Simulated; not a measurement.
**Collinear magnetic orders of MnS**

A self-consistent run ends on one state, which hangs on the start. Several orders of MnS are therefore started and their energies compared.

Method: PBEsol with U = 4 eV on Mn d; plane-wave spin-polarised DFT, collinear, default PAW files, self-consistent single point.

The database entry behind the starting cell differs from later determinations by our own check (an axis about 0.2 % short against later determinations), so it need not match the best structure at ambient conditions.

### 1. Starting point

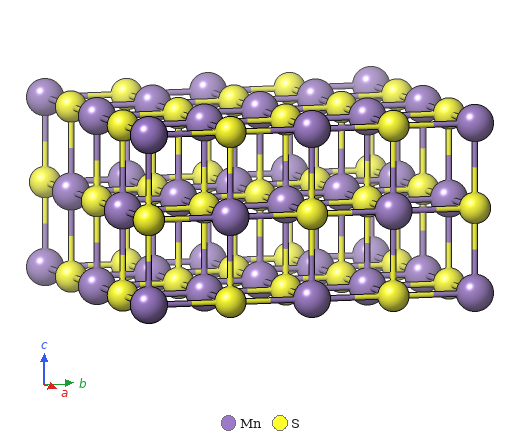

The starting structure, seen slightly off an axis (manganese light purple, sulfur yellow). 2×2×1 cells are drawn. This picture shows the conventional cell, with its axes. Some periodic images of atoms are drawn too.

### 2. Order 1, typed as ferro +

The density is converged from the given moments; the state reached depends on that start.

All moments start parallel, the simplest order.

input.yaml reads:

```yaml
crystal:
  lattice:
    - [0.0, 2.6045, 2.6045]
    - [2.6045, 0.0, 2.6045]
    - [2.6045, 2.6045, 0.0]
  atoms:
    - { symbol: Mn, position: [0.0, 0.0, 0.0], spin: 4.5 }
    - { symbol: S, position: [0.5, 0.5, 0.5] }
magnetization:
  spin_polarized: true
kpoints:
  mp_grid: { grid: [10, 10, 10] }
hamiltonian:
  xc: pbesol
  hubbard:
    sites: [{ species: Mn, l: d, u_eff: 4.0 }]
    projectors: ortho-atomic
scf:
  occupations: { method: fermi_dirac, width: 0.1 }
checkpoint:
  write: ground.run
  compress: false
  write_wavefunctions: false
  write_every: 100000
```

The run is started by

```console
> dft run input.yaml --threads 4 --pin off --max-ram 8192MiB --backend cpu --events-out ev --progress --plain --runs-dir out
```

Numbers of over 12 decimals in the logs are rounded to 6 here.

Output:

```text
Engine: dft, aarch64-unknown-linux-gnu
Pseudopotentials: kind: paw
Pseudopotential: Mn, paw, valence charge 15, recommended cutoff 420 eV (normal), Mn.paw
Pseudopotential: S, paw, valence charge 6, recommended cutoff 420 eV (normal), S.paw
Functional definition: PBEsol
  exchange = pbesol_x
  correlation = pbesol_c
Crystal: 2 atoms, lattice volume = 35.335 Å³
Basis set: ecut = 420 eV, 701 PW (Γ)
Bands: 17, of which v1, the nominal top of the filled ones, is band 11 counted from 1 (10 counted from 0)
Symmetry: 48 space group operations
Space group: Fm-3m (ITA 225), of the structure as read, at distance tolerance 3.3e-5 Å
Magnetic group: BNS 225.116 (UNI 1618), of the structure as read, at distance tolerance 3.3e-5 Å
k-points: 47 of 1000
Non-local potential: Mn, projectors of the file, l = 0: 3, l = 1: 2, l = 2: 3, l = 3: 1
Non-local potential: S, projectors of the file, l = 0: 2, l = 1: 2, l = 2: 2
PAW form: soft (Blöchl's): semilocal exchange-correlation on the pseudo side does not see the compensation charge
PAW frozen core: Mn, regenerated for the run's functional, and the local potential with it (the file was generated under x = pbe(κ = 0.804, μ = 0.219515), c = pbe(β = 0.066725))
PAW frozen core: S, regenerated for the run's functional, and the local potential with it (the file was generated under x = pbe(κ = 0.804, μ = 0.219515), c = pbe(β = 0.066725))
PAW one-centre angular grid: Mn, 590 points (default); XC on 64 Gauss nodes
PAW one-centre angular grid: S, 110 points (default); XC on 64 Gauss nodes
Initial density: superposition of atomic densities (chi_scale 0.1, normalization cell, long waves kept (reshape's long-wave potential 0.00 eV rms))
Starting moments: Σ|m| = 4.5 μB on 1 of 2 sites
Initial wavefunctions: pseudopotential atomic-orbital guess
Functional: x = pbesol(κ = 0.804, μ = 0.123457), c = pbesol(β = 0.046)
SCF iter   1: F=—  HF=-4753.557771 eV  |F-HF|=—  |Δ(HF+E_count)|=         —  Δρ=5.91e-2 (↑5.91e-2 ↓2.69e-2)  dr2=1.65e0  dr2_m=2.06e-1  M=4.960 μB ∫|m|=4.960 μB  β_m=1.00  ethr=3.10e-3  ⟨swp⟩=4.3  Hψ=7423  notcnv=0
preconditioner: auto → Kerker (q_TF=auto, 2.502 Å⁻¹)  [metal: Δε(μ)=0.161 eV  Ē_g=10.615 eV  σ=0.100 eV  W_gap=0.38  n_scr=14 (ndim 8)  ℏωp=22.5 eV  f_vac=0.000  D(μ)=0.29/eV (n_scr^D=0)]
spin=Collinear: Kerker preconditioning applied to the charge; magnetization (m = ρ↑ − ρ↓) channel mixes plain (no charge-response kernel on spin).
SCF iter   2: F=—  HF=-4753.469757 eV  |F-HF|=—  |Δ(HF+E_count)|=   8.80e-2  Δρ=2.31e-2 (↑2.31e-2 ↓1.26e-2)  dr2=3.59e-1  dr2_m=1.63e-2  M=4.996 μB ∫|m|=4.996 μB  β_m=1.00  ethr=3.10e-3  ⟨swp⟩=2.0  Hψ=3268  notcnv=0  defer=8
preconditioner: auto → none  [insulator: Δε(μ)=0.452 eV  Ē_g=10.760 eV  σ=0.100 eV  W_gap=0.75  n_scr=14 (ndim 8)  ℏωp=22.5 eV  f_vac=0.000  D(μ)=0.04/eV (n_scr^D=0)  ε∞_Penn≈5.4]
SCF iter   3: F=—  HF=-4753.499934 eV  |F-HF|=—  |Δ(HF+E_count)|=   3.02e-2  Δρ=6.83e-3 (↑6.83e-3 ↓5.20e-3)  dr2=3.33e-2  dr2_m=1.92e-3  M=4.999 μB ∫|m|=4.999 μB  β_m=1.00  ethr=1.71e-3  ⟨swp⟩=2.2  Hψ=2569  notcnv=0  defer=8
SCF iter   4: F=—  HF=-4753.559147 eV  |F-HF|=—  |Δ(HF+E_count)|=   5.92e-2  Δρ=3.69e-3 (↑3.69e-3 ↓2.01e-3)  dr2=3.66e-3  dr2_m=5.43e-4  M=4.999 μB ∫|m|=4.999 μB  β_m=1.00  ethr=1.58e-4  ⟨swp⟩=2.3  Hψ=2974  notcnv=0  defer=8
SCF iter   5: F=—  HF=-4753.591339 eV  |F-HF|=—  |Δ(HF+E_count)|=   3.22e-2  Δρ=7.32e-4 (↑4.31e-4 ↓7.32e-4)  dr2=1.16e-4  dr2_m=8.26e-5  M=4.999 μB ∫|m|=4.999 μB  β_m=0.30  ethr=1.74e-5  ⟨swp⟩=2.0  Hψ=3103  notcnv=0  defer=8
Mixer restart at iter 5: flushing history
spin-set hold released at iteration 5 (site moments contracting): the magnetisation degrees of freedom join the quasi-Newton model from the next iteration; the mixer history was flushed
SCF iter   6: F=—  HF=-4753.603959 eV  |F-HF|=—  |Δ(HF+E_count)|=   1.26e-2  Δρ=5.28e-4 (↑3.07e-4 ↓5.28e-4)  dr2=6.30e-5  dr2_m=4.04e-5  M=4.999 μB ∫|m|=4.999 μB  β_m=0.65  ethr=5.53e-7  ⟨swp⟩=2.1  Hψ=1799  notcnv=0  defer=8
SCF iter   7: F=—  HF=-4753.616226 eV  |F-HF|=—  |Δ(HF+E_count)|=   1.23e-2  Δρ=7.10e-5 (↑7.10e-5 ↓5.81e-5)  dr2=1.22e-6  dr2_m=1.10e-6  M=4.999 μB ∫|m|=4.999 μB  β_m=0.66  ethr=3.00e-7  ⟨swp⟩=2.0  Hψ=2601  notcnv=0  defer=7
SCF iter   8: F=—  HF=-4753.616226 eV  |F-HF|=—  |Δ(HF+E_count)|=   8.38e-7  Δρ=6.25e-5 (↑6.25e-5 ↓3.51e-5)  dr2=1.51e-6  dr2_m=3.35e-7  M=5.000 μB ∫|m|=5.000 μB  β_m=0.58  ethr=5.81e-9  ⟨swp⟩=2.0  Hψ=2572  notcnv=0  defer=7
iter 9 did not close the SCF: its close was put off for a magnetic moment that had not settled (scf_convergence_deferred on its scf_iter line)
SCF iter   9: F=-4753.616226 eV  HF=-4753.616226 eV  |F-HF|=5.82e-8  |Δ(HF+E_count)|=   3.38e-7  Δρ=1.98e-5 (↑1.98e-5 ↓1.48e-5)  dr2=2.98e-8  dr2_m=9.43e-8  M=4.999 μB ∫|m|=4.999 μB  β_m=0.67  ethr=4.76e-10  ⟨swp⟩=1.4  Hψ=4508  notcnv=0
SCF iter  10: F=-4753.616226 eV  HF=-4753.616226 eV  |F-HF|=3.92e-9  |Δ(HF+E_count)|=   1.02e-7  Δρ=7.49e-6 (↑3.06e-6 ↓7.49e-6)  dr2=1.79e-8  dr2_m=8.18e-9  M=4.999 μB ∫|m|=4.999 μB  ethr=1.42e-10  ⟨swp⟩=1.0  Hψ=4437  notcnv=0
SCF 1 converged in 10 iterations: F = -4753.616226 eV  dr2 = 1.79e-8
  greatest PAW one-centre occupation: 1.003 electrons in one spin orbital (limit 2), on the Mn atom at site 0 (counted from 0), in its partial waves of l = 1
SCF converged after 10 iterations
Magnetization: 4.9995 μB (12.9997 up, 8.0003 down)
Absolute magnetization: 4.9995 μB (∫|ρ↑−ρ↓|, with the PAW one-centre terms)
Spin contamination: 0.0112 ħ² per cell (⟨S²⟩ above its minimum at these occupations)
Per-site moments (μB) at R_I (Å): [(4.492649, 1.074356), (0.112003, 1.074356)]
Free energy (F): -4753.616226 eV
Harris-Foulkes:  -4753.616226 eV  (|F-HF|=3.92e-9)
Internal energy: -4753.615737 eV  (E = F + TS)
E sigma→0 (E₀):  -4753.615982 eV
Entropy (-TS):   -0.000489 eV (-0.245 meV/atom)
Fermi energy:    10.581979 eV
--- Per-component energies (eV) ---
  E_band       = -310.719540
  E_kinetic    = 404.797535
  E_local      = -2451.321949  (includes V_loc(G=0)·N_el)
  E_nonlocal   = 283.208145
  E_hartree    = 1001.534651
  E_xc         = -206.123712
  E_vxc        = -228.634264  (∫ρ·V_xc dr)
  E_hubbard    = 0.590865  (on-site DFT+U / exact-exchange correction)
  E_vhub       = -9.368409  (the Hubbard potential's part of the band-sum identity)
  E_paw        = -1861.418688  (= ΣΔE_a)
  E_vpaw       = -312.471144  (= ΣTr[D̂ρ^β])
  E_aug_tail   = -0.000008  (compensation charges beyond the density's cutoff)
  E_ewald      = -1925.114175
  E_core_change = 0.231600  (= ΣΔE_core)
  E_smearing   = -0.000489  (= −TS)
  E_closure    = 0.000000  (closes the sum)
  Σ components = -4753.616226   (vs F -4753.616226, Δ=0.00e0)
Occupation matrices written to <dir>
```

Elapsed: 1.5 s, on 4 threads of Arm Neoverse V1, shared host; peak memory 0.33 GiB; 4.8 s of CPU time.

Site moment by atom:

| atom | site moment (μB) |
| --- | --- |
| Mn1 | 4.49 |
| S2 | 0.11 |

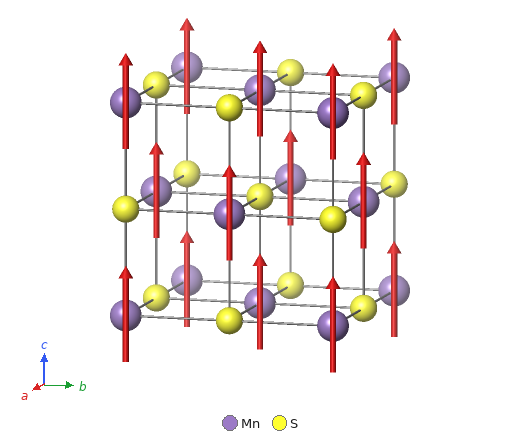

Site moment as arrows, the longest 4.49 μB. Up and down stand for the sign. Arrows give size and sign along the axis of quantisation, drawn up and down the page. Some periodic images of atoms are drawn too.

The run ends ferromagnetic, with moments up to 4.49 μB.

### 3. Order 2, typed as antiferro q=(0,1/2,1/2) +−

Wavevectors q are in fractions of the reciprocal vectors of the first cell as typed.

Opposed moments come next; the k mesh has the same density, so that energies compare.

The shells start from the occupation matrices of the lowest run so far, in the hope that the orders share one orbital state.

This order needs a doubled cell of 4 atoms.

input.yaml reads:

```yaml
crystal:
  lattice:
    - [0.0, 2.6045, 2.6045]
    - [5.209, 0.0, 5.209]
    - [5.209, 2.6045, 2.6045]
  atoms:
    - { symbol: Mn, position: [0.0, 0.0, 0.0], spin: 4.5 }
    - { symbol: Mn, position: [0.0, 0.5, 0.0], spin: -4.5 }
    - { symbol: S, position: [0.5, 0.0, 0.5] }
    - { symbol: S, position: [0.5, 0.5, 0.5] }
magnetization:
  spin_polarized: true
kpoints:
  mp_grid: { grid: [10, 5, 10] }
hamiltonian:
  xc: pbesol
  hubbard:
    occupation_matrices:
      a0_more:
        matrix:
          - [0.9917, 0.0, 0.0, 0.0, 0.0]
          - [0.0, 0.9977, 0.0, 0.0, 0.0]
          - [0.0, 0.0, 0.9977, 0.0, 0.0]
          - [0.0, 0.0, 0.0, 0.9917, 0.0]
          - [0.0, 0.0, 0.0, 0.0, 0.9977]
      a0_less:
        matrix:
          - [0.1104, 0.0, 0.0, 0.0, 0.0]
          - [0.0, 0.0259, 0.0, 0.0, 0.0]
          - [0.0, 0.0, 0.0259, 0.0, 0.0]
          - [0.0, 0.0, 0.0, 0.1104, 0.0]
          - [0.0, 0.0, 0.0, 0.0, 0.0259]
    sites:
      - { site: 0, l: d, u_eff: 4.0, starting_ns: [{ spin: up, occupation_matrix: a0_more }, { spin: down, occupation_matrix: a0_less }] }
      - { site: 1, l: d, u_eff: 4.0, starting_ns: [{ spin: up, occupation_matrix: a0_less }, { spin: down, occupation_matrix: a0_more }] }
    projectors: ortho-atomic
scf:
  occupations: { method: fermi_dirac, width: 0.1 }
  lower_state_search: "off"
checkpoint:
  write: ground.run
  compress: false
  write_wavefunctions: false
  write_every: 100000
```

Output:

```text
[...]
Crystal: 4 atoms, lattice volume = 70.670 Å³
Basis set: ecut = 420 eV, 1393 PW (Γ)
Bands: 31, of which v1, the nominal top of the filled ones, is band 21 counted from 1 (20 counted from 0)
Symmetry: 16 space group operations
[...]
k-points: 63 of 500
[...]
Starting moments: Σ|m| = 9 μB on 2 of 4 sites
Starting magnetic order: antiferromagnet; a translation exchanges its spin sublattices: spin-degenerate at every k-point
[...]
SCF iter   1: F=—  HF=-9507.301250 eV  |F-HF|=—  |Δ(HF+E_count)|=         —  Δρ=4.61e-2 (↑4.61e-2 ↓4.61e-2)  dr2=3.59e0  dr2_m=3.56e-1  M=0.000 μB ∫|m|=9.448 μB  β_m=1.00  ethr=3.10e-3  ⟨swp⟩=4.2  Hψ=7261  notcnv=0
[...]
spin=Collinear: Resta preconditioning applied to the charge; magnetization (m = ρ↑ − ρ↓) channel mixes plain (no charge-response kernel on spin).
SCF iter   2: F=—  HF=-9506.976760 eV  |F-HF|=—  |Δ(HF+E_count)|=   3.24e-1  Δρ=1.69e-2 (↑1.69e-2 ↓1.69e-2)  dr2=5.38e-1  dr2_m=3.98e-2  M=0.000 μB ∫|m|=9.612 μB  β_m=1.00  ethr=3.10e-3  ⟨swp⟩=2.3  Hψ=3806  notcnv=0  defer=53
[...]
SCF iter  11: F=-9507.267350 eV  HF=-9507.267350 eV  |F-HF|=3.92e-9  |Δ(HF+E_count)|=   7.07e-8  Δρ=2.82e-6 (↑2.82e-6 ↓2.82e-6)  dr2=1.53e-8  dr2_m=3.84e-10  M=0.000 μB ∫|m|=9.702 μB  ethr=2.38e-10  ⟨swp⟩=2.4  Hψ=3527  notcnv=0
SCF 1 converged in 11 iterations: F = -9507.267350 eV  dr2 = 1.53e-8
[...]
SCF converged after 11 iterations
Magnetization: 0.0000 μB (21.0000 up, 21.0000 down)
Absolute magnetization: 9.7019 μB (∫|ρ↑−ρ↓|, with the PAW one-centre terms)
[...]
Per-site moments (μB) at R_I (Å): [(4.469279, 1.074356), (-4.469279, 1.074356), (-0.035942, 1.074356), (0.035942, 1.074356)]
Free energy (F): -9507.267350 eV
[...]
Internal energy: -9507.266927 eV  (E = F + TS)
E sigma→0 (E₀):  -9507.267138 eV
Entropy (-TS):   -0.000423 eV (-0.106 meV/atom)
Fermi energy:    10.591153 eV
[...]
--- Specified on-site occupations, and those of the state reported ---
  electrons in the specified blocks: 10.5500 specified, 10.5623 found
  site 0 (l=d) ↓: largest change of an orbital's occupation 0.0036; electrons 0.2985 specified, 0.3080 found; spectral distance 0.0050
  site 1 (l=d) ↑: largest change of an orbital's occupation 0.0036; electrons 0.2985 specified, 0.3080 found; spectral distance 0.0050
[...]
Occupation matrices written to <dir>
```

Elapsed: 3 s, on 4 threads; peak memory 0.54 GiB; 11 s of CPU time.

Site moment by atom:

| atom | site moment (μB) |
| --- | --- |
| Mn1 | 4.47 |
| Mn2 | -4.47 |
| S3 | -0.04 |
| S4 | 0.04 |

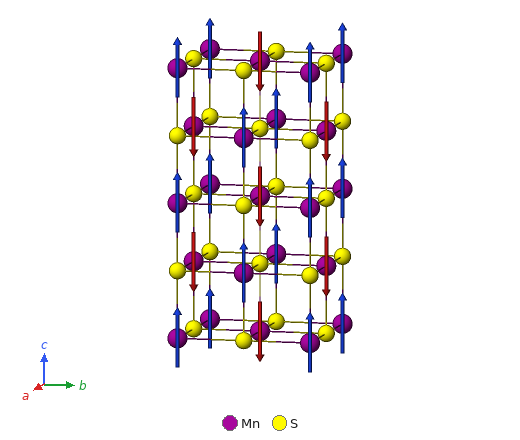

Site moment as arrows, the longest 4.47 μB. Up and down stand for the sign. Arrows give size and sign along the axis of quantisation, drawn up and down the page. The two directions have two colours. 1×1×2 conventional cells are drawn. Some periodic images of atoms are drawn too.

The run ends antiferromagnetic, with moments up to 4.47 μB, 8.72 meV an atom below the first run in free energy.

### 4. Order 3, typed as antiferro q=(0,0,1/2) +−

The density is converged from the given moments; the state reached depends on that start.

The shells start from the occupation matrices of the lowest run so far, in the hope that the orders share one orbital state.

The cell is doubled to 4 atoms to hold this order.

This run holds the same structure in another cell (b 7.367 → 3.683 Å, c 6.380 → 7.367 Å, α 30.0 → 60.0°, β 54.7 → 60.0°).

input.yaml reads:

```yaml
crystal:
  lattice:
    - [0.0, 2.6045, 2.6045]
    - [2.6045, 0.0, 2.6045]
    - [5.209, 5.209, 0.0]
  atoms:
    - { symbol: Mn, position: [0.0, 0.0, 0.0], spin: 4.5 }
    - { symbol: Mn, position: [0.0, 0.0, 0.5], spin: -4.5 }
    - { symbol: S, position: [0.5, 0.5, 0.25] }
    - { symbol: S, position: [0.5, 0.5, 0.75] }
magnetization:
  spin_polarized: true
kpoints:
  mp_grid: { grid: [10, 10, 5] }
hamiltonian:
  xc: pbesol
  hubbard:
    occupation_matrices:
      a0_more:
        matrix:
          - [0.9913, 0.0, 0.0, 0.0001, 0.0]
          - [0.0, 0.9966, 0.0, 0.0, 0.0]
          - [0.0, 0.0, 0.9976, 0.0, 0.0]
          - [0.0001, 0.0, 0.0, 0.9912, 0.0]
          - [0.0, 0.0, 0.0, 0.0, 0.9966]
      a0_less:
        matrix:
          - [0.1132, 0.0, 0.0, 0.0014, 0.0]
          - [0.0, 0.0283, 0.0, 0.0, 0.0]
          - [0.0, 0.0, 0.0266, 0.0, 0.0]
          - [0.0014, 0.0, 0.0, 0.1116, 0.0]
          - [0.0, 0.0, 0.0, 0.0, 0.0283]
    sites:
      - { site: 0, l: d, u_eff: 4.0, starting_ns: [{ spin: up, occupation_matrix: a0_more }, { spin: down, occupation_matrix: a0_less }] }
      - { site: 1, l: d, u_eff: 4.0, starting_ns: [{ spin: up, occupation_matrix: a0_less }, { spin: down, occupation_matrix: a0_more }] }
    projectors: ortho-atomic
scf:
  occupations: { method: fermi_dirac, width: 0.1 }
  lower_state_search: "off"
checkpoint:
  write: ground.run
  compress: false
  write_wavefunctions: false
  write_every: 100000
```

Output:

```text
[...]
Free energy (F): -9507.339851 eV
[...]
Internal energy: -9507.339849 eV  (E = F + TS)
E sigma→0 (E₀):  -9507.339850 eV
Entropy (-TS):   -0.000002 eV (-0.000 meV/atom)
Fermi energy:    10.527512 eV
[...]
--- Specified on-site occupations, and those of the state reported ---
  electrons in the specified blocks: 10.5626 specified, 10.6229 found
[...]
Occupation matrices written to <dir>
[key lines of the parts left out:]
SCF converged after 11 iterations
Magnetization: 0.0000 μB (21.0000 up, 21.0000 down)
```

Run time: 11 s. Hardware: 4 threads; peak memory 1 GiB.

Site moment by atom:

| atom | site moment (μB) |
| --- | --- |
| Mn1 | 4.41 |
| Mn2 | -4.41 |
| S3 | 0.00 |
| S4 | 0.00 |

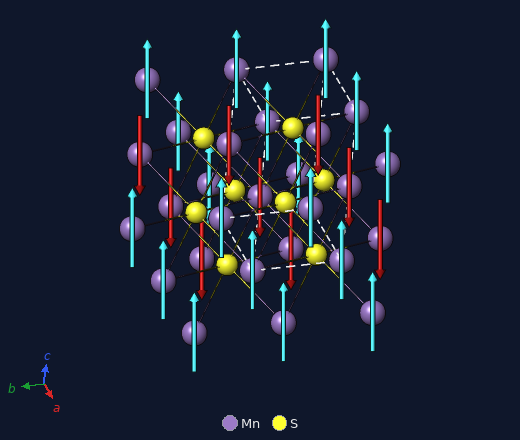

Site moment as arrows, the longest 4.41 μB. Up and down stand for the sign. Arrows give size and sign along the axis of quantisation, drawn up and down the page. The two directions have two colours. Bonds to atoms that aren't drawn are left out. 2×2×1 cells are drawn. Some periodic images of atoms are drawn too.

The run ends antiferromagnetic, with moments up to 4.41 μB, 26.8 meV an atom below the first run in free energy.

(Continued in part 2 of 2.)

[Logs and program files are shortened in this print: banners, set-up blocks, solver, clock and traceback lines can be left out without a mark of their own.]

[Logs are printed without paths, hosts, clocks, repeated set-up lines and the standing remarks that a program may print on its own settings, such as how far it seeks lower states.]

[Hosts, paths, dates, database ids (printed as entryN), source tags and the programs' standing remarks are cut or masked in the printed files.]

[Where a cell is said to come from a database of computed structures, the database is the Materials Project.]
